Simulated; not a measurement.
## V_C-Ga_C in C (Fd-3m), charge −2

Aim: the structure, spin and electronic states of V_C-Ga_C in C (Fd-3m) with charge −2. The model is a cell of 128 host atoms with 1 site emptied and Ga put on another atom's site.

Calculated with an electronic-structure code; plane-wave PAW DFT, PBEsol; relaxation and single points of a defect supercell at fixed charge in a uniform background.

## 1. The starting structure

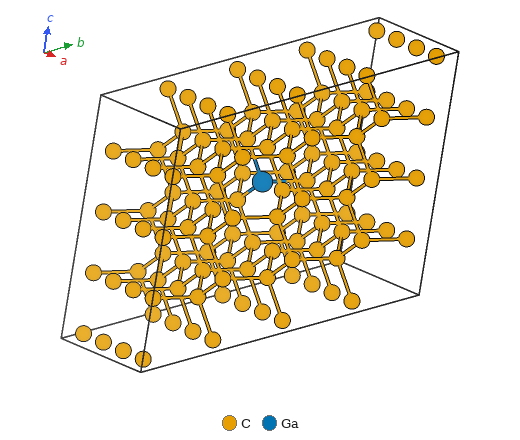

The cell as given, slightly off an axis (carbon orange, gallium blue). Bonds to atoms that aren't drawn are left out.

The cell holds 127 atoms: 126 C and 1 Ga. Its edges and angles: a = 10.052 Å, b = 10.052 Å, c = 10.052 Å, α = 60.0°, β = 60.0°, γ = 60.0°. It derives from C (space group Fd-3m). Nearest the centre at fractional (0.406, 0.531, 0.531): Ga54 at 0.77 Å, C53 at 1.94 Å, C55 at 1.94 Å, C85 at 1.94 Å, C84 at 1.94 Å, C78 at 1.94 Å, C61 at 1.94 Å, C56 at 2.63 Å. The cell carries charge −2.

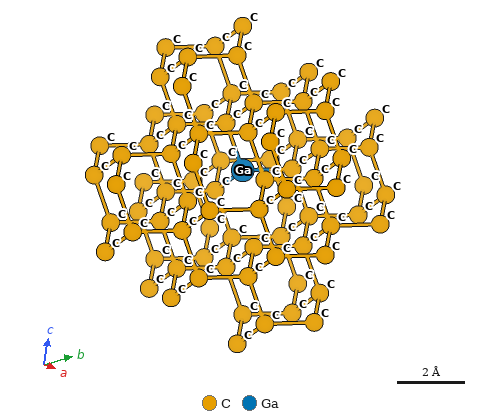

The atoms within 5 Å of the centre.

Known beforehand: the electronic dielectric constant, 5.87, and the static one, 5.87, from a response run on this crystal (DFPT, PBEsol) at that run's own cell.

The cell's shortest repeat is 10.1 Å.

The run is spin-polarised, with the moment locked to 1 μB.

## 2. Relaxation, PBEsol

Each atom starts 0.05 Å or so off its site in a random direction: a symmetric start keeps its symmetry, and would miss off-centre moves and Jahn–Teller distortions. Forces are taken at one point at (¼, ¼, ¼). The cell holds 2 electrons more than the neutral one, with a uniform background that keeps it neutral on the whole. The electron count is odd, so at least one spin is unpaired; this run locks the moment at 1 μB.

File qm2_M1.relax/input.yaml:

```yaml
crystal:
  lattice:
    - [0.0, 7.10752372, 7.10752372]
    - [7.10752372, 0.0, 7.10752372]
    - [7.10752372, 7.10752372, 0.0]
  atoms:
    - { symbol: C, position: [0.0, 0.0, 0.0] }
    - { symbol: C, position: [0.0625, 0.0625, 0.0625] }
[... 19 atom lines left out ...]
    - { symbol: C, position: [0.0625, 0.5625, 0.5625] }
    - { symbol: C, position: [0.0, 0.5, 0.75] }
    - { symbol: C, position: [0.0625, 0.5625, 0.8125] }
[... 4 atom lines left out ...]
    - { symbol: C, position: [0.0, 0.75, 0.5] }
    - { symbol: C, position: [0.0625, 0.8125, 0.5625] }
    - { symbol: C, position: [0.0, 0.75, 0.75] }
[... 3 atom lines left out ...]
    - { symbol: C, position: [0.25, 0.0, 0.25] }
[... 1 atom line left out ...]
    - { symbol: C, position: [0.25, 0.0, 0.5] }
[... 3 atom lines left out ...]
    - { symbol: C, position: [0.25, 0.25, 0.0] }
[... 3 atom lines left out ...]
    - { symbol: C, position: [0.25, 0.25, 0.5] }
    - { symbol: C, position: [0.3125, 0.3125, 0.5625] }
    - { symbol: C, position: [0.25, 0.25, 0.75] }
    - { symbol: C, position: [0.3125, 0.3125, 0.8125] }
    - { symbol: C, position: [0.25, 0.5, 0.0] }
[... 2 atom lines left out ...]
    - { symbol: C, position: [0.3125, 0.5625, 0.3125] }
    - { symbol: C, position: [0.25, 0.5, 0.5] }
    - { symbol: Ga, position: [0.3125, 0.5625, 0.5625] }
    - { symbol: C, position: [0.25, 0.5, 0.75] }
    - { symbol: C, position: [0.3125, 0.5625, 0.8125] }
[... 2 atom lines left out ...]
    - { symbol: C, position: [0.25, 0.75, 0.25] }
    - { symbol: C, position: [0.3125, 0.8125, 0.3125] }
    - { symbol: C, position: [0.25, 0.75, 0.5] }
    - { symbol: C, position: [0.3125, 0.8125, 0.5625] }
    - { symbol: C, position: [0.25, 0.75, 0.75] }
[... 12 atom lines left out ...]
    - { symbol: C, position: [0.5625, 0.3125, 0.3125] }
    - { symbol: C, position: [0.5, 0.25, 0.5] }
    - { symbol: C, position: [0.5625, 0.3125, 0.5625] }
    - { symbol: C, position: [0.5, 0.25, 0.75] }
    - { symbol: C, position: [0.5625, 0.3125, 0.8125] }
[... 2 atom lines left out ...]
    - { symbol: C, position: [0.5, 0.5, 0.25] }
    - { symbol: C, position: [0.5625, 0.5625, 0.3125] }
    - { symbol: C, position: [0.5625, 0.5625, 0.5625] }
    - { symbol: C, position: [0.5, 0.5, 0.75] }
    - { symbol: C, position: [0.5625, 0.5625, 0.8125] }
[... 1 atom line left out ...]
    - { symbol: C, position: [0.5625, 0.8125, 0.0625] }
    - { symbol: C, position: [0.5, 0.75, 0.25] }
    - { symbol: C, position: [0.5625, 0.8125, 0.3125] }
    - { symbol: C, position: [0.5, 0.75, 0.5] }
[... 13 atom lines left out ...]
    - { symbol: C, position: [0.75, 0.25, 0.25] }
    - { symbol: C, position: [0.8125, 0.3125, 0.3125] }
    - { symbol: C, position: [0.75, 0.25, 0.5] }
    - { symbol: C, position: [0.8125, 0.3125, 0.5625] }
[... 4 atom lines left out ...]
    - { symbol: C, position: [0.75, 0.5, 0.25] }
    - { symbol: C, position: [0.8125, 0.5625, 0.3125] }
    - { symbol: C, position: [0.75, 0.5, 0.5] }
[... 10 atom lines left out ...]
    - { symbol: C, position: [0.8125, 0.8125, 0.8125] }
  host:
    repeats: [4, 4, 4]
    atoms:
      - { symbol: C, position: [0.0, 0.0, 0.0] }
      - { symbol: C, position: [0.25, 0.25, 0.25] }
total_charge: -2
basis:
  ecutwfc: 420
  xc_grid: 2
hamiltonian:
  xc: pbesol
  pseudopotentials: { kind: paw, paw: { folder: soft_1 }, xc_functional: pbe }
kpoints:
  mp_grid: { grid: [1, 1, 1], shift: [0.25, 0.25, 0.25] }
magnetization:
  spin_polarized: true
  initial_magnetization: 1
  spin_locking: { lock_magnetization: hard }
scf:
  occupations: { method: fixed }
  max_iter: 80
output:
  forces: true
  charged_corrections:
    epsilon: 5.87
    static_epsilon: 5.87
    defect_position: [0.40625, 0.53125, 0.53125]
relax:
  f_tol: 0.02
  max_steps: 80
  random_displacement: { amplitude: 0.05, seed: 3663 }
checkpoint:
  write: "../qm2_M1.relax.run"
  compress: false
  write_wavefunctions: true
  write_every: 100000
```

Run with:

```
$ dft run input.yaml --threads 4 --pin off --max-ram 15073MiB --backend cpu --events-out ev --progress --plain --runs-dir out
```

Numbers of over 12 decimals in the logs are rounded to 6 here.

Log:

```text
[... repeated set-up lines and file paths are left out, and long positions are rounded to six places ...]
Engine: dft, aarch64-unknown-linux-gnu
Pseudopotentials: kind: paw
Pseudopotential: C, paw, valence charge 4, recommended cutoff 420 eV (normal), soft_1/C.paw
Pseudopotential: Ga, paw, valence charge 13, recommended cutoff 420 eV (normal), soft_1/Ga.paw
Functional definition: PBEsol
  exchange = pbesol_x
  correlation = pbesol_c
Crystal: 127 atoms, lattice volume = 718.100 Å³
Basis set: ecut = 420 eV, 14163 PW (Γ), exchange–correlation on 144×144×144 points (8 copies of the dense FFT grid, shifted against one another)
Bands: 387, of which v1, the nominal top of the filled ones, is band 260 counted from 1 (259 counted from 0)
Symmetry: 1 space group operations
k-points: 1
Non-local potential: C, projectors of the file, l = 0: 2, l = 1: 2, l = 2: 1
Non-local potential: Ga, projectors of the file, l = 0: 2, l = 1: 2, l = 2: 3, l = 3: 1
PAW form: soft (Blöchl's): semilocal exchange-correlation on the pseudo side does not see the compensation charge
PAW frozen core: C, regenerated for the run's functional, and the local potential with it (the file was generated under x = pbe(κ = 0.804, μ = 0.219515), c = pbe(β = 0.066725))
PAW frozen core: Ga, regenerated for the run's functional, and the local potential with it (the file was generated under x = pbe(κ = 0.804, μ = 0.219515), c = pbe(β = 0.066725))
PAW one-centre angular grid: C, 110 points (default); XC on 64 Gauss nodes
PAW one-centre angular grid: Ga, 590 points (default); XC on 64 Gauss nodes
Initial density: superposition of atomic densities (chi_scale 0.1, normalization cell, long waves kept (reshape's long-wave potential 0.33 eV rms))
Starting moments: Σ|m| = 1 μB on 127 of 127 sites
Initial wavefunctions: pseudopotential atomic-orbital guess
Functional: x = pbesol(κ = 0.804, μ = 0.123457), c = pbesol(β = 0.046)
SCF iter   1: F=—  HF=-34808.646586 eV  |F-HF|=—  |Δ(HF+E_count)|=         —  Δρ=7.19e-2 (↑7.19e-2 ↓7.12e-2)  dr2=1.21e2  dr2_m=2.04e-1  M=1.000 μB ∫|m|=1.003 μB  β_m=0.30  ethr=3.10e-3  ⟨swp⟩=4.0  Hψ=2618  notcnv=0  defer=242
preconditioner: auto → Resta (q_TF=auto, 2.585 Å⁻¹)  ε∞=4.3  [insulator: Δε(μ)=0.370 eV  Ē_g=17.331 eV  n_scr=180 (ndim 8)  ℏωp=31.6 eV  f_vac=0.000  ε∞_Penn≈4.3]
spin=Collinear: Resta preconditioning applied to the charge; magnetization (m = ρ↑ − ρ↓) channel mixes plain (no charge-response kernel on spin).
SCF iter   2: F=—  HF=-34787.405459 eV  |F-HF|=—  |Δ(HF+E_count)|=    2.12e1  Δρ=5.14e-2 (↑5.14e-2 ↓5.10e-2)  dr2=5.99e1  dr2_m=1.24e-1  M=1.000 μB ∫|m|=1.015 μB  β_m=0.65  ethr=3.10e-3  ⟨swp⟩=3.5  Hψ=1323  notcnv=0  defer=242
SCF iter   3: F=—  HF=-34765.746855 eV  |F-HF|=—  |Δ(HF+E_count)|=    2.17e1  Δρ=5.69e-3 (↑5.66e-3 ↓5.69e-3)  dr2=6.70e-1  dr2_m=2.14e-3  M=1.000 μB ∫|m|=1.107 μB  β_m=0.66  ethr=3.10e-3  ⟨swp⟩=2.5  Hψ=1333  notcnv=0  defer=246
SCF iter   4: F=—  HF=-34765.676219 eV  |F-HF|=—  |Δ(HF+E_count)|=   7.06e-2  Δρ=2.93e-3 (↑2.64e-3 ↓2.93e-3)  dr2=1.21e-1  dr2_m=1.54e-3  M=1.000 μB ∫|m|=1.123 μB  β_m=0.62  ethr=1.29e-4  ⟨swp⟩=2.5  Hψ=1263  notcnv=0  defer=250
SCF iter   5: F=—  HF=-34765.665153 eV  |F-HF|=—  |Δ(HF+E_count)|=   1.11e-2  Δρ=1.45e-3 (↑1.00e-3 ↓1.45e-3)  dr2=2.81e-2  dr2_m=1.46e-3  M=1.000 μB ∫|m|=1.129 μB  β_m=0.65  ethr=2.33e-5  ⟨swp⟩=3.0  Hψ=1025  notcnv=0  defer=251
SCF iter   6: F=—  HF=-34765.674658 eV  |F-HF|=—  |Δ(HF+E_count)|=   9.50e-3  Δρ=1.05e-3 (↑4.01e-4 ↓1.05e-3)  dr2=1.70e-2  dr2_m=1.10e-3  M=1.000 μB ∫|m|=1.132 μB  β_m=0.54  ethr=5.41e-6  ⟨swp⟩=3.0  Hψ=967  notcnv=0  defer=251
SCF iter   7: F=—  HF=-34765.674070 eV  |F-HF|=—  |Δ(HF+E_count)|=   5.87e-4  Δρ=1.95e-4 (↑1.67e-4 ↓1.95e-4)  dr2=4.47e-4  dr2_m=1.80e-5  M=1.000 μB ∫|m|=1.134 μB  β_m=0.62  ethr=3.28e-6  ⟨swp⟩=2.5  Hψ=974  notcnv=0  defer=251
SCF iter   8: F=—  HF=-34765.673669 eV  |F-HF|=—  |Δ(HF+E_count)|=   4.01e-4  Δρ=4.67e-5 (↑4.30e-5 ↓4.67e-5)  dr2=2.44e-5  dr2_m=1.92e-6  M=1.000 μB ∫|m|=1.135 μB  β_m=0.69  ethr=8.62e-8  ⟨swp⟩=2.0  Hψ=1208  notcnv=0  defer=238
SCF iter   9: F=—  HF=-34765.673690 eV  |F-HF|=—  |Δ(HF+E_count)|=   2.09e-5  Δρ=1.87e-5 (↑1.20e-5 ↓1.87e-5)  dr2=3.12e-6  dr2_m=5.19e-7  M=1.000 μB ∫|m|=1.135 μB  β_m=0.79  ethr=1.93e-9  ⟨swp⟩=4.0  Hψ=1823  notcnv=0
SCF iter  10: F=—  HF=-34765.673693 eV  |F-HF|=—  |Δ(HF+E_count)|=   2.55e-6  Δρ=7.72e-6 (↑4.40e-6 ↓7.72e-6)  dr2=6.48e-7  dr2_m=1.13e-7  M=1.000 μB ∫|m|=1.135 μB  β_m=0.90  ethr=6.01e-10  ⟨swp⟩=3.0  Hψ=1736  notcnv=0
SCF iter  11: F=-34765.673693 eV  HF=-34765.673693 eV  |F-HF|=8.82e-8  |Δ(HF+E_count)|=   6.87e-8  Δρ=3.19e-6 (↑1.01e-6 ↓3.19e-6)  dr2=1.26e-7  dr2_m=1.69e-8  M=1.000 μB ∫|m|=1.135 μB  ethr=1.25e-10  ⟨swp⟩=3.0  Hψ=1304  notcnv=0
SCF 1 converged in 11 iterations: F = -34765.673693 eV  dr2 = 1.26e-7
  greatest PAW one-centre occupation: 0.999 electrons in one spin orbital (limit 2), on the Ga atom at site 53 (counted from 0), in its partial waves of l = 2
relax step   1: F+E_penalty+E_count = -34765.67369293 eV  Δ(F+E_penalty+E_count) = +0.000e0 eV  max|allowed force component| = 1.707e1 eV/Å  Δτ_max = 0.0000 Å  (11 SCF iters, dr2 threshold 1.00e-5 eV, accepted)
[... the SCF cycles and remarks between the steps are left out from here to the last step ...]
relax step   2: F+E_penalty+E_count = -34776.99417966 eV  Δ(F+E_penalty+E_count) = -1.132e1 eV  max|allowed force component| = 8.225e0 eV/Å  Δτ_max = 0.1418 Å  (8 SCF iters, dr2 threshold 1.00e-4 eV, accepted)
relax step   3: F+E_penalty+E_count = -34780.43699674 eV  Δ(F+E_penalty+E_count) = -3.443e0 eV  max|allowed force component| = 3.888e0 eV/Å  Δτ_max = 0.1981 Å  (9 SCF iters, dr2 threshold 1.00e-4 eV, accepted)
relax step   4: F+E_penalty+E_count = -34781.26760860 eV  Δ(F+E_penalty+E_count) = -8.306e-1 eV  max|allowed force component| = 2.327e0 eV/Å  Δτ_max = 0.2000 Å  (7 SCF iters, dr2 threshold 1.00e-4 eV, accepted)
relax step   5: F+E_penalty+E_count = -34781.71837389 eV  Δ(F+E_penalty+E_count) = -4.508e-1 eV  max|allowed force component| = 3.906e-1 eV/Å  Δτ_max = 0.2000 Å  (7 SCF iters, dr2 threshold 1.00e-4 eV, accepted)
relax step   6: F+E_penalty+E_count = -34781.72698289 eV  Δ(F+E_penalty+E_count) = -8.609e-3 eV  max|allowed force component| = 1.654e-1 eV/Å  Δτ_max = 0.0304 Å  (7 SCF iters, dr2 threshold 9.54e-6 eV, accepted)
relax step   7: F+E_penalty+E_count = -34781.73072941 eV  Δ(F+E_penalty+E_count) = -3.747e-3 eV  max|allowed force component| = 2.953e-2 eV/Å  Δτ_max = 0.0060 Å  (6 SCF iters, dr2 threshold 1.71e-6 eV, accepted)
SCF iter   1: F=—  HF=-34781.731591 eV  |F-HF|=—  |Δ(HF+E_count)|=         —  Δρ=1.12e-4 (↑1.04e-4 ↓1.12e-4)  dr2=2.14e-4  dr2_m=7.22e-6  M=1.000 μB ∫|m|=1.148 μB  β_m=0.30  ethr=3.08e-7  ⟨swp⟩=4.5  Hψ=1458  notcnv=0  defer=251
SCF iter   2: F=—  HF=-34781.731557 eV  |F-HF|=—  |Δ(HF+E_count)|=   3.39e-5  Δρ=7.05e-5 (↑7.05e-5 ↓7.00e-5)  dr2=7.10e-5  dr2_m=2.63e-6  M=1.000 μB ∫|m|=1.148 μB  β_m=0.52  ethr=4.13e-8  ⟨swp⟩=2.0  Hψ=1171  notcnv=0  defer=239
SCF iter   3: F=—  HF=-34781.730849 eV  |F-HF|=—  |Δ(HF+E_count)|=   7.08e-4  Δρ=1.54e-5 (↑1.54e-5 ↓1.54e-5)  dr2=2.98e-6  dr2_m=2.09e-7  M=1.000 μB ∫|m|=1.148 μB  β_m=0.62  ethr=1.37e-8  ⟨swp⟩=2.0  Hψ=940  notcnv=0  defer=239
SCF iter   4: F=—  HF=-34781.730849 eV  |F-HF|=—  |Δ(HF+E_count)|=   3.33e-7  Δρ=6.82e-6 (↑3.78e-6 ↓6.82e-6)  dr2=7.69e-7  dr2_m=4.66e-8  M=1.000 μB ∫|m|=1.148 μB  β_m=0.60  ethr=5.74e-10  ⟨swp⟩=2.5  Hψ=990  notcnv=0  defer=239
SCF iter   5: F=—  HF=-34781.730849 eV  |F-HF|=—  |Δ(HF+E_count)|=   5.41e-9  Δρ=2.71e-6 (↑1.85e-6 ↓2.71e-6)  dr2=1.06e-7  dr2_m=9.41e-9  M=1.000 μB ∫|m|=1.148 μB  β_m=0.70  ethr=1.48e-10  ⟨swp⟩=2.5  Hψ=935  notcnv=0  defer=239
iter 6 did not close the SCF: its close was put off for a magnetic moment that had not settled (scf_convergence_deferred on its scf_iter line)
SCF iter   6: F=-34781.730849 eV  HF=-34781.730849 eV  |F-HF|=4.70e-9  |Δ(HF+E_count)|=  4.95e-10  Δρ=7.69e-7 (↑5.13e-7 ↓7.69e-7)  dr2=9.09e-9  dr2_m=9.39e-10  M=1.000 μB ∫|m|=1.148 μB  β_m=0.74  ethr=1.93e-11  ⟨swp⟩=3.5  Hψ=1459  notcnv=0
SCF iter   7: F=-34781.730849 eV  HF=-34781.730849 eV  |F-HF|=2.91e-11  |Δ(HF+E_count)|=  6.62e-10  Δρ=1.59e-7 (↑1.33e-7 ↓1.59e-7)  dr2=3.41e-10  dr2_m=7.02e-11  M=1.000 μB ∫|m|=1.148 μB  ethr=1.75e-12  ⟨swp⟩=1.0  Hψ=1730  notcnv=0
SCF 8 converged in 7 iterations: F = -34781.730849 eV  dr2 = 3.41e-10
relax step   8: F+E_penalty+E_count = -34781.73084897 eV  Δ(F+E_penalty+E_count) = -1.196e-4 eV  max|allowed force component| = 9.980e-3 eV/Å  Δτ_max = 0.0031 Å  (7 SCF iters, accepted)
NSCF: frozen V_eff on 1 k-points
the band table was solved once a step of the walk had ended and its energy, with any forces and stress, was formed, with the checks that follow a solve (3532 applications of the Hamiltonian). They found nothing against the state; [...]
SCF converged after 7 iterations
Stability checked in part: among states of this total moment the steps that led to this state did not find it unstable. No probe was made; neither looks for a lower state of another moment (fixed_total_moment; see scf.lower_state_search)
Magnetization: 1.0000 μB (260.0000 up, 259.0000 down)
Absolute magnetization: 1.1552 μB (∫|ρ↑−ρ↓|, with the PAW one-centre terms)
Spin contamination: 0.0023 ħ² per cell (⟨S²⟩ above its minimum at these occupations)
Per-site moments (μB) at R_I (Å): [(0.00016946, 0.634638), (8.352002881430031e-5, 0.634589), (2.5859550162691284e-5, 0.634185), [... 124 left out ...]
Free energy (F): -34781.730849 eV
Harris-Foulkes:  -34781.730849 eV  (|F-HF|=2.91e-11)
Internal energy: -34781.730849 eV  (E = F + TS)
E sigma→0 (E₀):  -34781.730849 eV
Fermi energy:    15.699292 (↑ 15.572323, ↓ 15.699292) eV
--- Per-component energies (eV) ---
  E_band       = 2332.178553
  E_kinetic    = 11542.780012
  E_local      = -8184.969906  (includes V_loc(G=0)·N_el)
  E_nonlocal   = 2814.799347
  E_hartree    = 2535.374338
  E_xc         = -6074.723737
  E_vxc        = -7506.367940  (∫ρ·V_xc dr)
  E_paw        = -14067.952885  (= ΣΔE_a)
  E_vpaw       = -1404.814041  (= ΣTr[D̂ρ^β])
  E_aug_tail   = 0.002336  (compensation charges beyond the density's cutoff)
  E_ewald      = -23350.561994
  E_core_change = 3.521640  (= ΣΔE_core)
  E_smearing   = -0.000000  (= −TS)
  E_closure    = 0.000000  (closes the sum)
  E_deformation_potential = -43.776000  (in the stress; not in F)
  Σ components = -34781.730849   (vs F -34781.730849, Δ=0.00e0)
--- Forces (eV/Å), atoms counted from 1 ---
  atom   1  C     -0.00215765    -0.00060393     0.00247588
  atom   2  C      0.00381112     0.00032824    -0.00139289
  [... 50 atoms left out ...]
  atom  53  C      0.00115582     0.00377276     0.00552441
  atom  54  Ga    -0.00998010     0.00437363    -0.00329711
  atom  55  C     -0.00316702    -0.00343021     0.00218852
  [... 5 atoms left out ...]
  atom  61  C     -0.00402271     0.00135118    -0.00259081
  [... 16 atoms left out ...]
  atom  78  C      0.00638633     0.00212402     0.00009999
  [... 5 atoms left out ...]
  atom  84  C      0.00599046     0.00040291    -0.00164018
  atom  85  C     -0.00314349     0.00008330    -0.00555811
  atom  86  C     -0.00158870    -0.00244897     0.00405388
  [... 3 atoms left out ...]
  atom  90  C     -0.00600356     0.00428747    -0.00336518
  [... 1 atom left out ...]
  atom  92  C     -0.00210188     0.00032832    -0.00156307
  [... 35 atoms left out ...]
  max |Σ_I F_I| component: 6.07e-6 eV/Å
--- Charged-cell corrections in eV (Makov–Payne, q = -2.000 e, ε = 5.870) ---
  F (periodic)     = -34781.730849  (uncorrected; the corrections below are reported, never added to it)
  E_corr1          = +1.582420  (monopole, q²α_M/2εL)
  F Makov-Payne    = -34780.148429  (F + E_corr1; no measured alignment; for a localised charge, not one spread in a band: unchecked)
  no potential alignment in this run, which stands beside a crystal: run the host's input off dft write-host-input, and read the two finished runs by dft place-levels (neither reads a slab, a wire or a sheet, whose cell leaves a vacuum)
--- Band table (eV) ---
  k-point 0 ↑: bands = ["-8.0891", "-7.2245", "-6.6980", "-6.6759", [... 379 left out ...] "24.3218", "24.4446", "24.4610", "24.4800"]
  k-point 0 ↓: bands = ["-8.0837", "-7.2182", "-6.6936", "-6.6674", [... 379 left out ...] "24.3309", "24.4514", "24.4670", "24.4858"]
--- Relaxed structure (8 steps of the walk, 8 accepted, 0 SCFs on fresh bases) ---
  F+E_penalty+E_count = -34781.73084897 eV   max|allowed force component| = 9.980e-3 eV/Å
  atoms:
    - { symbol: C, position: [-0.000976, -0.000340, 0.000555] }
    - { symbol: C, position: [0.061682, 0.062220, 0.063101] }
    [... 50 atoms left out ...]
    - { symbol: C, position: [0.250943, 0.491850, 0.492737] }
    - { symbol: Ga, position: [0.405212, 0.531022, 0.531859] }
    - { symbol: C, position: [0.250780, 0.492775, 0.764578] }
    [... 5 atoms left out ...]
    - { symbol: C, position: [0.250777, 0.763691, 0.493662] }
    [... 16 atoms left out ...]
    - { symbol: C, position: [0.559789, 0.298248, 0.569987] }
    [... 5 atoms left out ...]
    - { symbol: C, position: [0.559802, 0.569114, 0.299117] }
    - { symbol: C, position: [0.559621, 0.570064, 0.570929] }
    - { symbol: C, position: [0.499800, 0.501938, 0.753031] }
    [... 3 atoms left out ...]
    - { symbol: C, position: [0.498966, 0.752313, 0.246465] }
    [... 1 atom left out ...]
    - { symbol: C, position: [0.499800, 0.752148, 0.502825] }
    [... 35 atoms left out ...]
```

The job ended after 4.5 min (4 threads of Arm Neoverse V2, shared host; peak memory 3.3 GiB; 18 min of CPU time).

(Part 1 of 2 ends here.)

[Logs are printed without paths, hosts, clocks, repeated set-up lines and the standing remarks that a program may print on its own settings, such as how far it seeks lower states.]

[Hosts, paths, dates, database ids (printed as entryN), source tags and the programs' standing remarks are cut or masked in the printed files.]

[A defect's name tells the site on which it was built; relaxed atoms can leave that site.]

[For some hosts the program warned that the k-mesh of the response run may be too coarse for force constants and the static dielectric constant; such warnings are not shown here.]
